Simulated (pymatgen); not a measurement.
# Cs₂AgSbCl₆: X-ray and neutron lines compared

Cs₂AgSbCl₆ in the cubic space group Fm3̄m; a = 10.664 Å. The two patterns below are simulations from the same structure, for X-rays of 0.6199 Å and neutrons of 1.622 Å (without magnetic scattering). The axis Q = 4π sin θ/λ doesn’t depend on the wavelength, so lines of the same planes stand at the same place.

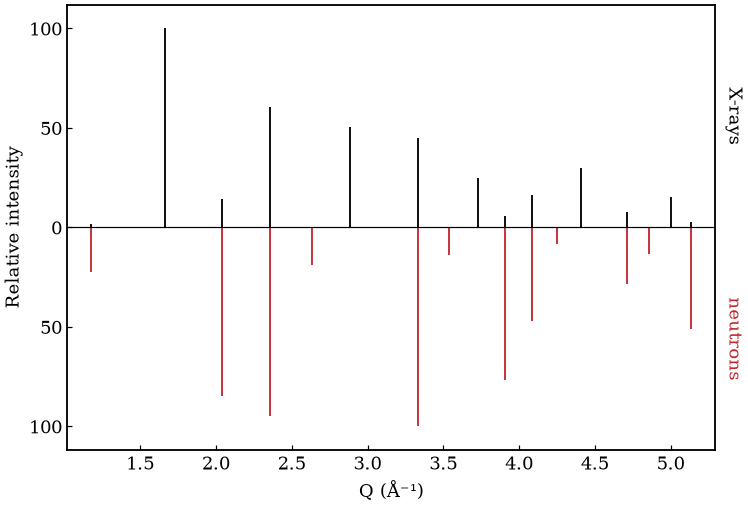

In the range that both cover, (220) (d = 3.770 Å) is the strongest line with X-rays and (440) (d = 1.885 Å) with neutrons. (622) goes from 6 % with X-rays to 77 % with neutrons. X-rays scatter from electrons, so Cs with 55 of them outweighs Cl with 17, and the atoms' scattering falls off towards high Q. Neutrons scatter from nuclei, without such a fall-off, and with scattering lengths that have nothing to do with the number of electrons: 5.4 fm for Cs, 5.6 fm for Sb, 5.9 fm for Ag and 9.6 fm for Cl. Both patterns are scaled to their strongest line in the range shown; lines under about 1 % are missing.

Wall times of the underlying runs (pymatgen, Cs2AgSbCl6), all on 1 thread of Arm Neoverse V2, shared host:

| run | wall time |
| --- | --- |
| X-ray powder pattern | 1.5 s |
| neutron powder pattern | 1.2 s |
